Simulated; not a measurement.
**C: geometry relaxation (part 1 of 2)**

The run: geometry relaxation of C (R-3m, 2 atoms in the cell). Method and program: DFT PBEsol, scalar-relativistic, plane waves, PAW, no spin polarisation.

The structure derives from a Materials Project entry. It belongs to a series of runs on one base structure; here: relaxed at 15 GPa. Figures and captions count atoms from 1; the log counts them from 0 in places.

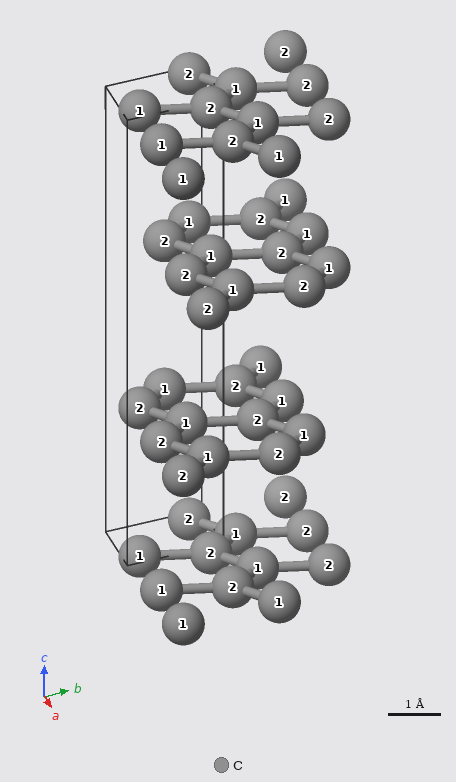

**Figure 1.** The structure as given in the input (ball-and-stick view of the cell 3 times as large as that of the calculation, set on its symmetry axes, repeated 3 × 2 × 1, seen slightly off an axis; atoms are numbered from 1 in the order of the input).

### The input
```yaml
crystal:
  lattice:
    - [2.1166700857, -1.2220783738, -0.0116313737]
    - [2.1166700857, 1.2220783738, -0.0116313737]
    - [-1.3945496559, 0.0, 3.0152531567]
  atoms:
    - { symbol: C, position: [0.8335338181, 0.8335338181, 0.0006014499] }
    - { symbol: C, position: [0.1664661819, 0.1664661819, 0.9993985501] }
basis:
  ecutwfc: 420
kpoints:
  mp_grid: { grid: [18, 18, 16] }
hamiltonian:
  xc: pbesol
scf:
  occupations: { method: fixed }
output:
  forces: true
  stress: true
  eigenvalues: true
  write_density: true
  write_potential: true
  elf: true
  volumetric_format: npy
relax:
  adjacent_minimum: "off"
  f_tol: 0.001
  max_steps: 60
  cell: { stress_tol: 0.02, p_target: 15.0 }
```

Hardware: 1 thread of AMD EPYC (Zen 5), 32 GiB of memory available, shared host.

Launched with:
```bash
dft run input.yaml --threads 1 --pin off --max-ram 3072MiB --backend cpu --events-out ev --progress --plain --runs-dir out
```

### Output
```
Warning: 8 symmetry operations that the atoms keep within the bar at which the run's group was sought (crystal.symmetry.tolerance 1.0e-5, or twice it) were not taken beside the 4 unitary ones that the detection took (of a slab, those that keep its plane). If the more symmetric cell is meant, write the vectors of crystal.lattice to more decimals, or, with the positions in fractional coordinates, give it by lengths and angles (which lays the cell in the standard orientation, to which the deck's other Cartesian keys then refer), with the lengths that are meant to be equal typed equal, the angles likewise, and each angle that the symmetry fixes typed at its exact value (of a frozen-density pass: in the run whose state it reads). The detection then takes those 8 too, where the atoms keep them as a group. The lattice (crystal.lattice as typed, or as saved on a frozen-density pass laid at its state's geometry) misses each of them by more than the tolerance, the farthest off changing a squared length by the fraction 2.1e-5. The run does not impose them: its cell is that one, or, where this deck is also told that its lattice was moved onto its group, that cell laid onto the operations that were taken. If the cell is strained on purpose, what lies past the tolerance is rightly left out.
Engine: dft, x86_64-unknown-linux-gnu
Pseudopotentials: kind: paw
Pseudopotential: C, paw, valence charge 4, recommended cutoff 420 eV (normal), C.paw
Functional definition: PBEsol
  exchange = pbesol_x
  correlation = pbesol_c
Crystal: 2 atoms, lattice volume = 15.560 Å³
Basis set: ecut = 420 eV, 305 PW (Γ), exchange–correlation on 36×36×48 points (8 copies of the dense FFT grid, shifted against one another)
Bands: 8, of which v1, the nominal top of the filled ones, is band 4 counted from 1 (3 counted from 0)
Symmetry: 4 space group operations
Space group: C2/m (ITA 12), of the structure as read, at distance tolerance 2.5e-5 Å
k-points: 1379 of 5184
Non-local potential: C, projectors of the file, l = 0: 2, l = 1: 2, l = 2: 1
PAW form: soft (Blöchl's): semilocal exchange-correlation on the pseudo side does not see the compensation charge
PAW frozen core: C, regenerated for the run's functional, and the local potential with it (the file was generated under x = pbe(κ = 0.804, μ = 0.2195149727645171), c = pbe(β = 0.06672455060314922))
PAW one-centre angular grid: C, 110 points (default); XC on 64 Gauss nodes
Initial density: superposition of atomic densities (neutral atoms: chi_scale 0, normalization atom), corrected by the library's trained network
Initial wavefunctions: pseudopotential atomic-orbital guess
Functional: x = pbesol(κ = 0.804, μ = 0.12345679012345678), c = pbesol(β = 0.046)
SCF iter   1: F=—  HF=-493.328199 eV  |F-HF|=—  |Δ(HF+E_count)|=         —  Δρ=4.35e-3  dr2=2.89e-3  ethr=1.77e-3  ⟨swp⟩=4.0  Hψ=62675  notcnv=0  defer=2389
preconditioner: auto → none  [insulator: Δε(μ)=0.557 eV  Ē_g=18.940 eV  n_scr=2 (ndim 8)  ℏωp=26.6 eV  f_vac=0.000  ε∞_Penn≈3.0]
SCF iter   2: F=—  HF=-493.328068 eV  |F-HF|=—  |Δ(HF+E_count)|=   1.31e-4  Δρ=1.53e-3  dr2=2.14e-4  ethr=3.61e-5  ⟨swp⟩=2.8  Hψ=28659  notcnv=0  defer=2754
SCF iter   3: F=—  HF=-493.328226 eV  |F-HF|=—  |Δ(HF+E_count)|=   1.58e-4  Δρ=4.27e-4  dr2=1.30e-5  ethr=2.68e-6  ⟨swp⟩=2.7  Hψ=18636  notcnv=0  defer=2724
SCF iter   4: F=—  HF=-493.328249 eV  |F-HF|=—  |Δ(HF+E_count)|=   2.28e-5  Δρ=3.87e-5  dr2=1.37e-7  ethr=1.63e-7  ⟨swp⟩=2.4  Hψ=16876  notcnv=0  defer=1638
iter 5 did not close the SCF: its close was put off for the readings that it lacked (scf_convergence_deferred on its scf_iter line)
SCF iter   5: F=-493.328249 eV  HF=-493.328249 eV  |F-HF|=6.59e-10  |Δ(HF+E_count)|=   1.08e-7  Δρ=3.13e-6  dr2=4.49e-10  ethr=1.71e-9  ⟨swp⟩=2.9  Hψ=16826  notcnv=0  defer=1704
SCF iter   6: F=-493.328249 eV  HF=-493.328249 eV  |F-HF|=3.64e-12  |Δ(HF+E_count)|=  7.27e-10  Δρ=3.49e-7  dr2=9.13e-12  ethr=5.61e-12  ⟨swp⟩=6.8  Hψ=70531  notcnv=0
SCF 1 converged in 6 iterations: F = -493.328249 eV  dr2 = 9.13e-12
  greatest PAW one-centre occupation: 0.677 electrons in one spin orbital (limit 2), on the C atom at site 1 (counted from 0), in its partial waves of l = 0
relax step   1: F+E_penalty+E_count = -493.32824878 eV  Δ(F+E_penalty+E_count) = +0.000e0 eV  max|allowed force component| = 1.850e-5 eV/Å  Δτ_max = 0.0000 Å  P = +8.000 GPa  Ω = 15.560 Å³  (6 SCF iters, dr2 threshold 1.00e-7 eV, accepted)
Crystal: 2 atoms, lattice volume = 14.707 Å³
Basis set: ecut = 420 eV, 273 PW (Γ), exchange–correlation on 36×36×48 points (8 copies of the dense FFT grid, shifted against one another)
Initial density: handed on by an earlier stage of this run
Initial wavefunctions: those handed on with the density
iter 1 solved again at ethr=1.73e-4 eV; its pass at ethr=3.10e-3 eV (dr2=1.39e-2 eV) is discarded
SCF iter   1: F=—  HF=-493.278542 eV  |F-HF|=—  |Δ(HF+E_count)|=         —  Δρ=9.21e-3  dr2=1.45e-2  ethr=1.73e-4  ⟨swp⟩=1.0  Hψ=88054  notcnv=0  defer=493
preconditioner: auto → none  [insulator: Δε(μ)=0.275 eV  Ē_g=19.311 eV  n_scr=2 (ndim 8)  ℏωp=27.4 eV  f_vac=0.000  ε∞_Penn≈3.0]
SCF iter   2: F=—  HF=-493.273115 eV  |F-HF|=—  |Δ(HF+E_count)|=   5.43e-3  Δρ=2.96e-3  dr2=1.20e-3  ethr=1.73e-4  ⟨swp⟩=3.0  Hψ=18622  notcnv=0  defer=2754
SCF iter   3: F=—  HF=-493.272834 eV  |F-HF|=—  |Δ(HF+E_count)|=   2.81e-4  Δρ=6.62e-4  dr2=2.01e-5  ethr=1.49e-5  ⟨swp⟩=2.9  Hψ=19046  notcnv=0  defer=2754
SCF iter   4: F=—  HF=-493.272846 eV  |F-HF|=—  |Δ(HF+E_count)|=   1.26e-5  Δρ=9.86e-6  dr2=5.07e-9  ethr=2.50e-9  ⟨swp⟩=9.8  Hψ=92471  notcnv=0
SCF iter   5: F=-493.272846 eV  HF=-493.272846 eV  |F-HF|=2.82e-10  |Δ(HF+E_count)|=   7.05e-9  Δρ=1.61e-6  dr2=1.32e-10  ethr=6.34e-11  ⟨swp⟩=4.7  Hψ=50912  notcnv=0
SCF 2 converged in 5 iterations: F = -493.272846 eV  dr2 = 1.32e-10
  greatest PAW one-centre occupation: 0.679 electrons in one spin orbital (limit 2), on the C atom at site 1 (counted from 0), in its partial waves of l = 0
relax step   2: F+E_penalty+E_count = -493.27284648 eV  Δ(F+E_penalty+E_count) = +5.540e-2 eV  max|allowed force component| = 5.003e-2 eV/Å  Δτ_max = 0.0001 Å  P = +13.746 GPa  Ω = 14.707 Å³  energy of the carried Pulay correction = +3.593e-3 eV  (5 SCF iters, dr2 threshold 2.00e-7 eV, accepted)
Crystal: 2 atoms, lattice volume = 14.650 Å³
iter 1 solved again at ethr=1.75e-6 eV; its pass at ethr=3.10e-3 eV (dr2=1.40e-4 eV) is discarded
SCF iter   1: F=—  HF=-493.268016 eV  |F-HF|=—  |Δ(HF+E_count)|=         —  Δρ=9.67e-4  dr2=1.33e-4  ethr=1.75e-6  ⟨swp⟩=2.0  Hψ=75898  notcnv=0  defer=2251
preconditioner: auto → none  [insulator: Δε(μ)=0.241 eV  Ē_g=19.306 eV  n_scr=2 (ndim 8)  ℏωp=27.4 eV  f_vac=0.000  ε∞_Penn≈3.0]
SCF iter   2: F=—  HF=-493.267966 eV  |F-HF|=—  |Δ(HF+E_count)|=   5.01e-5  Δρ=3.05e-4  dr2=1.04e-5  ethr=1.67e-6  ⟨swp⟩=2.3  Hψ=16143  notcnv=0  defer=2677
SCF iter   3: F=-493.267963 eV  HF=-493.267962 eV  |F-HF|=7.95e-8  |Δ(HF+E_count)|=   3.05e-6  Δρ=5.36e-5  dr2=1.05e-7  ethr=2.50e-9  ⟨swp⟩=9.8  Hψ=96842  notcnv=0
SCF 3 converged in 3 iterations: F = -493.267963 eV  dr2 = 1.05e-7
  greatest PAW one-centre occupation: 0.680 electrons in one spin orbital (limit 2), on the C atom at site 1 (counted from 0), in its partial waves of l = 0
relax step   3: F+E_penalty+E_count = -493.26796255 eV  Δ(F+E_penalty+E_count) = +4.884e-3 eV  max|allowed force component| = 9.737e-4 eV/Å  Δτ_max = 0.0018 Å  P = +14.728 GPa  Ω = 14.650 Å³  energy of the carried Pulay correction = +3.831e-3 eV  (3 SCF iters, dr2 threshold 2.00e-7 eV, accepted)
Crystal: 2 atoms, lattice volume = 14.654 Å³
iter 1 solved again at ethr=1.11e-8 eV; its pass at ethr=3.10e-3 eV (dr2=8.86e-7 eV) is discarded
SCF iter   1: F=—  HF=-493.268309 eV  |F-HF|=—  |Δ(HF+E_count)|=         —  Δρ=1.43e-4  dr2=1.25e-6  ethr=1.11e-8  ⟨swp⟩=2.2  Hψ=79644  notcnv=0  defer=128
preconditioner: auto → none  [insulator: Δε(μ)=0.245 eV  Ē_g=19.306 eV  n_scr=2 (ndim 8)  ℏωp=27.4 eV  f_vac=0.000  ε∞_Penn≈3.0]
SCF iter   2: F=-493.268310 eV  HF=-493.268310 eV  |F-HF|=2.97e-8  |Δ(HF+E_count)|=   1.02e-6  Δρ=6.32e-5  dr2=1.78e-7  ethr=2.50e-9  ⟨swp⟩=8.3  Hψ=85034  notcnv=0
SCF 4 converged in 2 iterations: F = -493.268310 eV  dr2 = 1.78e-7
relax step   4: F+E_penalty+E_count = -493.26831018 eV  Δ(F+E_penalty+E_count) = -3.476e-4 eV  max|allowed force component| = 2.815e-3 eV/Å  Δτ_max = 0.0000 Å  P = +14.957 GPa  Ω = 14.654 Å³  energy of the carried Pulay correction = +3.810e-3 eV  (2 SCF iters, dr2 threshold 2.00e-7 eV, accepted)
Crystal: 2 atoms, lattice volume = 14.652 Å³
iter 1 solved again at ethr=6.59e-9 eV; its pass at ethr=3.10e-3 eV (dr2=5.28e-7 eV) is discarded
SCF iter   1: F=—  HF=-493.268170 eV  |F-HF|=—  |Δ(HF+E_count)|=         —  Δρ=8.23e-5  dr2=5.31e-7  ethr=6.59e-9  ⟨swp⟩=1.0  Hψ=74155  notcnv=0
preconditioner: auto → none  [insulator: Δε(μ)=0.246 eV  Ē_g=19.307 eV  n_scr=2 (ndim 8)  ℏωp=27.4 eV  f_vac=0.000  ε∞_Penn≈3.0]
SCF iter   2: F=—  HF=-493.268171 eV  |F-HF|=—  |Δ(HF+E_count)|=   1.05e-6  Δρ=3.45e-5  dr2=6.48e-8  ethr=6.59e-9  ⟨swp⟩=2.0  Hψ=15303  notcnv=0
SCF iter   3: F=-493.268171 eV  HF=-493.268171 eV  |F-HF|=8.76e-10  |Δ(HF+E_count)|=   6.50e-9  Δρ=5.45e-6  dr2=1.22e-9  ethr=1.12e-10  ⟨swp⟩=8.6  Hψ=71937  notcnv=0
SCF 5 converged in 3 iterations: F = -493.268171 eV  dr2 = 1.22e-9
relax step   5: F+E_penalty+E_count = -493.26817149 eV  Δ(F+E_penalty+E_count) = +1.387e-4 eV  max|allowed force component| = 1.302e-4 eV/Å  Δτ_max = 0.0001 Å  P = +15.002 GPa  Ω = 14.652 Å³  energy of the carried Pulay correction = +3.816e-3 eV  (3 SCF iters, dr2 threshold 8.98e-9 eV, accepted)
Initial wavefunctions: pseudopotential atomic-orbital guess (no wavefunctions were taken with the density)
iter 1 solved again at ethr=2.86e-7 eV; its pass at ethr=3.10e-3 eV (dr2=2.29e-5 eV) is discarded
SCF iter   1: F=—  HF=-493.265496 eV  |F-HF|=—  |Δ(HF+E_count)|=         —  Δρ=3.38e-4  dr2=2.21e-6  ethr=2.86e-7  ⟨swp⟩=2.0  Hψ=89046  notcnv=0  defer=2460
preconditioner: auto → none  [insulator: Δε(μ)=0.246 eV  Ē_g=19.308 eV  n_scr=2 (ndim 8)  ℏωp=27.4 eV  f_vac=0.000  ε∞_Penn≈3.0]
SCF iter   2: F=—  HF=-493.265502 eV  |F-HF|=—  |Δ(HF+E_count)|=   5.30e-6  Δρ=1.67e-4  dr2=4.83e-7  ethr=2.77e-8  ⟨swp⟩=2.0  Hψ=14471  notcnv=0  defer=711
SCF iter   3: F=—  HF=-493.265503 eV  |F-HF|=—  |Δ(HF+E_count)|=   1.49e-6  Δρ=1.04e-5  dr2=1.74e-9  ethr=6.04e-9  ⟨swp⟩=2.9  Hψ=16707  notcnv=0
SCF iter   4: F=—  HF=-493.265503 eV  |F-HF|=—  |Δ(HF+E_count)|=   7.82e-9  Δρ=6.45e-7  dr2=1.28e-11  ethr=2.17e-11  ⟨swp⟩=2.6  Hψ=16547  notcnv=0
SCF iter   5: F=-493.265503 eV  HF=-493.265503 eV  |F-HF|=1.14e-13  |Δ(HF+E_count)|=  3.55e-11  Δρ=3.68e-8  dr2=5.43e-14  ethr=1.00e-12  ⟨swp⟩=6.6  Hψ=54972  notcnv=0
SCF 6 converged in 5 iterations: F = -493.265503 eV  dr2 = 5.43e-14
relax step   6: F+E_penalty+E_count = -493.26550319 eV  Δ(F+E_penalty+E_count) = +2.668e-3 eV  max|allowed force component| = 6.759e-4 eV/Å  Δτ_max = 0.0000 Å  P = +14.755 GPa  Ω = 14.652 Å³  stress off target by 3.93e-1 GPa  SCF on the basis re-selected at this cell (its energy is not comparable with the rows above)  (5 SCF iters)
basis re-selected at this cell: Δ(F+E_penalty+E_count) = +2.668e-3 eV, ΔP = -0.247 GPa vs the last step (what re-selecting the basis moved, of the pressure what is left beyond the Pulay correction that the steps carried, after the strain that the cell walked since its last selection, with what the two solves' SCF thresholds leave and, on support functions, any second-order correction that the steps lacked; it is no measure of the basis error at this ecutwfc). This SCF's stress stands 3.93e-1 GPa from its target on what of the cell is left free (relax.cell.stress_tol is 2.00e-2 GPa) and its largest allowed force component is 6.76e-4 eV/Å (relax.f_tol is 1.00e-3 eV/Å): not within both, so this SCF does not close the relaxation
Crystal: 2 atoms, lattice volume = 14.616 Å³
iter 1 solved again at ethr=3.88e-7 eV; its pass at ethr=3.10e-3 eV (dr2=3.10e-5 eV) is discarded
SCF iter   1: F=—  HF=-493.262327 eV  |F-HF|=—  |Δ(HF+E_count)|=         —  Δρ=4.03e-4  dr2=2.72e-5  ethr=3.88e-7  ⟨swp⟩=2.3  Hψ=80466  notcnv=0  defer=2171
preconditioner: auto → none  [insulator: Δε(μ)=0.232 eV  Ē_g=19.323 eV  n_scr=2 (ndim 8)  ℏωp=27.5 eV  f_vac=0.000  ε∞_Penn≈3.0]
SCF iter   2: F=—  HF=-493.262319 eV  |F-HF|=—  |Δ(HF+E_count)|=   8.34e-6  Δρ=1.37e-4  dr2=2.41e-6  ethr=3.40e-7  ⟨swp⟩=2.2  Hψ=16018  notcnv=0  defer=2338
SCF iter   3: F=-493.262319 eV  HF=-493.262319 eV  |F-HF|=2.63e-8  |Δ(HF+E_count)|=   4.19e-7  Δρ=3.15e-5  dr2=4.67e-8  ethr=2.50e-9  ⟨swp⟩=8.9  Hψ=87799  notcnv=0
SCF 7 converged in 3 iterations: F = -493.262319 eV  dr2 = 4.67e-8
relax step   7: F+E_penalty+E_count = -493.26231865 eV  Δ(F+E_penalty+E_count) = +3.185e-3 eV  max|allowed force component| = 2.448e-4 eV/Å  Δτ_max = 0.0001 Å  P = +14.986 GPa  Ω = 14.616 Å³  energy of the carried Pulay correction = +1.784e-4 eV  (3 SCF iters, dr2 threshold 2.00e-7 eV, accepted)
iter 1 solved again at ethr=2.12e-7 eV; its pass at ethr=3.10e-3 eV (dr2=1.70e-5 eV) is discarded
SCF iter   1: F=—  HF=-493.262131 eV  |F-HF|=—  |Δ(HF+E_count)|=         —  Δρ=3.97e-5  dr2=6.27e-8  ethr=2.12e-7  ⟨swp⟩=2.1  Hψ=89332  notcnv=0  defer=2463
preconditioner: auto → none  [insulator: Δε(μ)=0.232 eV  Ē_g=19.321 eV  n_scr=2 (ndim 8)  ℏωp=27.5 eV  f_vac=0.000  ε∞_Penn≈3.0]
SCF iter   2: F=—  HF=-493.262132 eV  |F-HF|=—  |Δ(HF+E_count)|=   1.12e-6  Δρ=2.02e-5  dr2=1.64e-8  ethr=7.84e-10  ⟨swp⟩=2.2  Hψ=15942  notcnv=0  defer=749
SCF iter   3: F=—  HF=-493.262132 eV  |F-HF|=—  |Δ(HF+E_count)|=   1.36e-8  Δρ=1.21e-6  dr2=2.08e-10  ethr=2.05e-10  ⟨swp⟩=2.1  Hψ=14428  notcnv=0  defer=747
SCF iter   4: F=—  HF=-493.262132 eV  |F-HF|=—  |Δ(HF+E_count)|=  5.83e-11  Δρ=5.84e-7  dr2=4.36e-11  ethr=2.60e-12  ⟨swp⟩=2.2  Hψ=15215  notcnv=0  defer=747
SCF iter   5: F=-493.262132 eV  HF=-493.262132 eV  |F-HF|=1.36e-12  |Δ(HF+E_count)|=  1.30e-11  Δρ=1.42e-7  dr2=2.35e-12  ethr=1.00e-12  ⟨swp⟩=6.0  Hψ=67161  notcnv=0
SCF 8 converged in 5 iterations: F = -493.262132 eV  dr2 = 2.35e-12
relax step   8: F+E_penalty+E_count = -493.26213237 eV  Δ(F+E_penalty+E_count) = +1.863e-4 eV  max|allowed force component| = 2.460e-4 eV/Å  Δτ_max = 0.0000 Å  P = +14.976 GPa  Ω = 14.616 Å³  stress off target by 3.22e-2 GPa  SCF on the basis re-selected at this cell (its energy is not comparable with the rows above)  (5 SCF iters)
basis re-selected at this cell: Δ(F+E_penalty+E_count) = +1.863e-4 eV, ΔP = -0.010 GPa vs the last step (what re-selecting the basis moved, of the pressure what is left beyond the Pulay correction that the steps carried, after the strain that the cell walked since its last selection, with what the two solves' SCF thresholds leave and, on support functions, any second-order correction that the steps lacked; it is no measure of the basis error at this ecutwfc). This SCF's stress stands 3.22e-2 GPa from its target on what of the cell is left free (relax.cell.stress_tol is 2.00e-2 GPa) and its largest allowed force component is 2.46e-4 eV/Å (relax.f_tol is 1.00e-3 eV/Å): not within both, so this SCF does not close the relaxation
Crystal: 2 atoms, lattice volume = 14.613 Å³
iter 1 solved again at ethr=3.11e-9 eV; its pass at ethr=3.10e-3 eV (dr2=2.49e-7 eV) is discarded
```

The PBEsol cell relaxation behind this (2 atoms in its input) took 50 s on one thread of AMD EPYC 9R45 (Zen 5). The machine was shared, and the program was a development build.
